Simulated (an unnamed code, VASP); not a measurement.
# CdSe in two plane-wave programs

Wanted: the spread between two codes on one cell, functional and k mesh.

Program: the unnamed code. Level of theory: plane waves, with VASP 6.6.1 beside it; band structure at HSE06. Results are calculated unless marked as measured.

## Step 1: Set-up

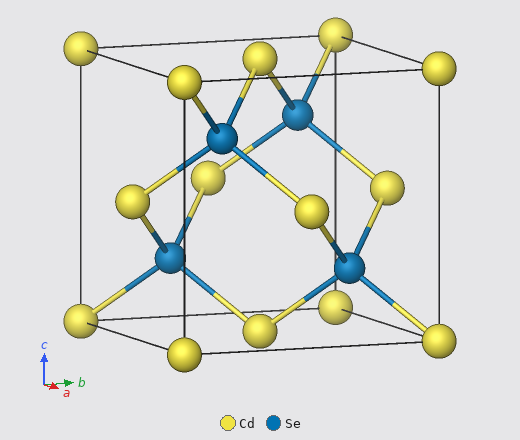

The starting structure, seen slightly off an axis (cadmium yellow, selenium blue). This picture shows the conventional cell, with its axes. Bonds to atoms that aren't drawn are left out. Some periodic images of atoms are drawn too.

As a file:

```cif
data_structure
_symmetry_space_group_name_H-M 'F-43m'
_symmetry_Int_Tables_number 216
_cell_length_a 6.1405
_cell_length_b 6.1405
_cell_length_c 6.1405
_cell_angle_alpha 90.000
_cell_angle_beta 90.000
_cell_angle_gamma 90.000
_cell_volume 231.54
loop_
_atom_site_label
_atom_site_type_symbol
_atom_site_symmetry_multiplicity
_atom_site_Wyckoff_symbol
_atom_site_fract_x
_atom_site_fract_y
_atom_site_fract_z
_atom_site_occupancy
Cd1 Cd 4 a 0.00000 0.00000 0.00000 1
Se1 Se 4 c 0.25000 0.25000 0.25000 1
```

## Step 2: VASP: band structure, HSE06

Levels along a path test the potential and the projectors away from the mesh points.

Lines of VASP's logs that name or quote its potential files are left out.

Contents of INCAR:

```
SYSTEM = CdSe
PREC = Accurate
ENCUT = 400
EDIFF = 1E-06
NELM = 100
ISMEAR = 0
SIGMA = 0.02
LREAL = .FALSE.
ALGO = Normal
LHFCALC = .TRUE.
AEXX = 0.25
GGA = PE
HFSCREEN = 0.2
LASPH = .TRUE.
NBANDS = 15
PRECFOCK = Fast
LORBIT = 11
LWAVE = .FALSE.
LCHARG = .FALSE.
KPAR = 4
```

Contents of POSCAR:

```
CdSe
1.0
    0.0000000000      3.0702711986      3.0702711986
    3.0702711986      0.0000000000      3.0702711986
    3.0702711986      3.0702711986      0.0000000000
Cd Se
1 1
Direct
    0.0000000000      0.0000000000      0.0000000000
    0.7500000000      0.7500000000      0.7500000000
```

Contents of KPOINTS:

```
Automatic mesh
0
Gamma
4 4 4
0 0 0
```

Contents of KPOINTS_OPT:

```
Line mode
6
Line-mode
Reciprocal
  0.00000000   0.00000000   0.00000000 GAMMA
  0.50000000   0.00000000   0.50000000 X

  0.50000000   0.00000000   0.50000000 X
  0.50000000   0.25000000   0.75000000 W

  0.50000000   0.25000000   0.75000000 W
  0.37500000   0.37500000   0.75000000 K

  0.37500000   0.37500000   0.75000000 K
  0.00000000   0.00000000   0.00000000 GAMMA

  0.00000000   0.00000000   0.00000000 GAMMA
  0.50000000   0.50000000   0.50000000 L

  0.50000000   0.50000000   0.50000000 L
  0.62500000   0.25000000   0.62500000 U

  0.62500000   0.25000000   0.62500000 U
  0.50000000   0.25000000   0.75000000 W

  0.50000000   0.25000000   0.75000000 W
  0.50000000   0.50000000   0.50000000 L

  0.50000000   0.50000000   0.50000000 L
  0.37500000   0.37500000   0.75000000 K

  0.62500000   0.25000000   0.62500000 U
  0.50000000   0.00000000   0.50000000 X
```

Potentials, in the order of the species: Cd and Se (PBE family, release 64).

Run with:

```console
> mpirun -np 4 vasp_std
```

Numbers of over 12 decimals in the logs are rounded to 6 here.

Output:

```text
[banner, memory and clock lines left out]
running    4 mpi-ranks, on    1 nodes
 distrk:  each k-point on    1 cores,    4 groups
 distr:  one band on    1 cores,    1 groups

 POSCAR found type information on POSCAR CdSe
 POSCAR found :  2 types and       2 ions
 LDA part: xc-table for (Slater+PW92), standard interpolation
 found WAVECAR, reading the header
 POSCAR, INCAR and KPOINTS ok, starting setup
 FFT: planning ... GRIDC
 FFT: planning ... GRID_SOFT
 FFT: planning ... GRID
 reading WAVECAR
 the WAVECAR file was read successfully
 initial charge from wavefunction
 entering main loop
       N       E                     dE             d eps       ncg     rms          rms(c)
DAV:   1    -0.682703825042E+01   -0.68270E+01   -0.44322E-01   240   0.632E+00    0.203E+00
DAV:   2    -0.683094256142E+01   -0.39043E-02   -0.34855E-02   261   0.230E+00    0.127E+00
DAV:   3    -0.682943693424E+01    0.15056E-02   -0.28380E-03   282   0.643E-01    0.770E-01
DAV:   4    -0.682906703017E+01    0.36990E-03   -0.38954E-04   268   0.196E-01    0.457E-01
DAV:   5    -0.682897362544E+01    0.93405E-04   -0.79490E-05   240   0.748E-02    0.266E-01
DAV:   6    -0.682894439459E+01    0.29231E-04   -0.14077E-05   261   0.329E-02    0.154E-01
DAV:   7    -0.682893405162E+01    0.10343E-04   -0.34994E-06   254   0.161E-02    0.883E-02
DAV:   8    -0.682893044716E+01    0.36045E-05   -0.16519E-06   254   0.100E-02    0.503E-02
DAV:   9    -0.682892956277E+01    0.88439E-06   -0.61836E-07   190   0.602E-03
   1 F= -.68289296E+01 E0= -.68289296E+01  d E =-.119402E-24
 Start KPOINTS_OPT (optional k-point list driver)
k-point batch [1-8\60]
       N       E                     dE             ncg
DAV:   1     0.171559971492E+02   -0.27740E+04      240
DAV:   2    -0.932336054362E+03   -0.94949E+03      275
DAV:   3    -0.980176222151E+03   -0.47840E+02      282
DAV:   4    -0.980707746678E+03   -0.53152E+00      324
DAV:   5    -0.980709961967E+03   -0.22153E-02      296
DAV:   6    -0.980709976942E+03   -0.14975E-04      303
DAV:   7    -0.980709977118E+03   -0.17609E-06      225
[...]
k-point batch [57-60\60]
       N       E                     dE             ncg
DAV:   1     0.208815969825E+04   -0.20234E+04      120
DAV:   2     0.161940855536E+04   -0.46875E+03      141
DAV:   3     0.159613720930E+04   -0.23271E+02      141
DAV:   4     0.159589968990E+04   -0.23752E+00      162
DAV:   5     0.159589848221E+04   -0.12077E-02      155
DAV:   6     0.159589847560E+04   -0.66070E-05      148
DAV:   7     0.159589847554E+04   -0.64937E-07      116
```

Parts of OUTCAR (step 2):

```text
ion  position               nearest neighbor table
   1  0.000  0.000  0.000-   2 2.66   2 2.66   2 2.66   2 2.66
   2  0.750  0.750  0.750-   1 2.66   1 2.66   1 2.66   1 2.66

  LATTYP: Found a face centered cubic cell.
 ALAT       =     6.1405423972

 Subroutine GETGRP returns: Found 24 space group operations
 (whereof 24 operations were pure point group operations)

The static configuration has the point symmetry T_d .

 Found      8 irreducible k-points:

   k-points           NKPTS =      8   k-points in BZ     NKDIM =     64   number of bands    NBANDS=     15

   dimension x,y,z NGX =    28 NGY =   28 NGZ =   28
   dimension x,y,z NGXF=    56 NGYF=   56 NGZF=   56

   ENCUT  =  400.0 eV  29.40 Ry    5.42 a.u.   7.08  7.08  7.08*2*pi/ulx,y,z

   NELECT =      18.0000    total number of electrons

 k-points in reciprocal lattice and weights: Automatic mesh
   0.00000000  0.00000000  0.00000000       0.016
   0.25000000  0.00000000  0.00000000       0.125
   0.50000000  0.00000000  0.00000000       0.062
   0.25000000  0.25000000  0.00000000       0.094
   0.50000000  0.25000000  0.00000000       0.375
  -0.25000000  0.25000000  0.00000000       0.188
   0.50000000  0.50000000  0.00000000       0.047
  -0.25000000  0.50000000  0.25000000       0.094

  exchange ACFDT corr.  =         0.00000000  see jH, gK, PRB 81, 115126

 average (electrostatic) potential at core
       1 -33.7119       2 -52.8377

 E-fermi :   0.2675

 k-point     1 :       0.0000    0.0000    0.0000
  band No.  band energies     occupation
    ...
      5      -8.5944      2.00000
      6      -8.5944      2.00000
      7       0.1263      2.00000
      8       0.1263      2.00000
      9       0.1263      2.00000
     10       1.6383      0.00000
     11       7.1192      0.00000
     12       7.1192      0.00000
     13       7.1192      0.00000
     14      11.0279      0.00000
    ...

 k-point     2 :       0.2500    0.0000    0.0000
  band No.  band energies     occupation
    ...
      5      -8.5930      2.00000
      6      -8.5930      2.00000
      7      -2.5699      2.00000
      8      -0.2776      2.00000
      9      -0.2776      2.00000
     10       3.3576      0.00000
     11       7.1017      0.00000
     12       7.6474      0.00000
     13       7.6474      0.00000
     14      11.2614      0.00000
    ...

 k-point     3 :       0.5000    0.0000    0.0000
  band No.  band energies     occupation
    ...
      5      -8.5758      2.00000
      6      -8.2815      2.00000
      7      -4.3725      2.00000
      8      -0.6303      2.00000
      9      -0.6303      2.00000
     10       3.4885      0.00000
     11       7.6033      0.00000
     12       7.6033      0.00000
     13       8.5670      0.00000
     14      11.2564      0.00000
    ...

  energy-cutoff  :      400.00
  volume of cell :       57.88
      direct lattice vectors                 reciprocal lattice vectors
     0.000000000  3.070271199  3.070271199    -0.162852063  0.162852063  0.162852063
     3.070271199  0.000000000  3.070271199     0.162852063 -0.162852063  0.162852063
     3.070271199  3.070271199  0.000000000     0.162852063  0.162852063 -0.162852063

 POSITION                                       TOTAL-FORCE (eV/Angst)
 -----------------------------------------------------------------------------------
      0.00000      0.00000      0.00000         0.000000      0.000000      0.000000
      4.60541      4.60541      4.60541        -0.000000     -0.000000     -0.000000
 -----------------------------------------------------------------------------------
    total drift:                               -0.000059     -0.000077     -0.000045

  FREE ENERGIE OF THE ION-ELECTRON SYSTEM (eV)
  ---------------------------------------------------
  free  energy   TOTEN  =        -6.8289295628 eV

  energy  without entropy=       -6.8289295628  energy(sigma->0) =       -6.82892956

 total charge
# of ion       s       p       d       tot
------------------------------------------
    1        0.407   0.296   9.594  10.297
    2        1.447   2.454   0.018   3.919
--------------------------------------------------
tot          1.853   2.750   9.613  14.216

[... 3 further parts left out ...]
```

(Continued in part 2 of 2.)

[Lines on the potential files, build, host, timing and source positions are cut from VASP's logs without a mark.]

[Logs are printed without paths, hosts, clocks, repeated set-up lines and the standing remarks that a program may print on its own settings, such as how far it seeks lower states.]

[Hosts, paths, dates, database ids (printed as entryN), source tags and the programs' standing remarks are cut or masked in the printed files.]
